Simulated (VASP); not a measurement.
# Electronic density of states of PtS₂

PtS₂, trigonal, space group P3̄m1 (No. 164), a = 3.556 Å and c = 5.111 Å. Computed with r²SCAN+rVV10 in VASP (11 × 11 × 7 k-points). The cell was relaxed with r²SCAN+rVV10. Zero is the top of the valence band.

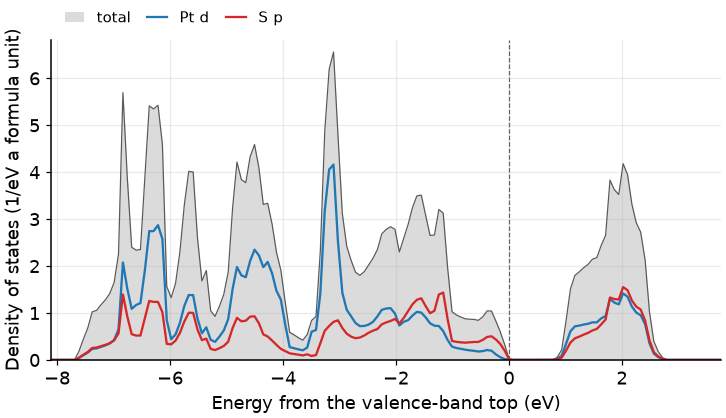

Between 0 and 0.76 eV the mesh has no states: that is the gap. The filled states reach without a break from zero down to about −7.6 eV and hold 18 electrons a formula unit; taken together they are a mix of Pt d (45 %) and S p (25 %). The uppermost eV alone is mainly S p (about 45 %). The run's other 4 electrons a formula unit lie deeper. In the first eV above the gap the states are a mix of Pt d (40 %) and S p (30 %). Gaps from r²SCAN tend to be too small. The curves by orbital and the shares of the total count only what lies inside spheres round the atoms; the rest lies between them. No spin–orbit coupling is included, which for Pt changes the states noticeably.

Run time: 2.2 min on 2 MPI ranks of AMD EPYC 9R14 (Zen 4), shared host (VASP, SCF and DOS, r2SCAN+rVV10, PtS2, 3 atoms, k-mesh 11×11×7, cutoff 400 eV).
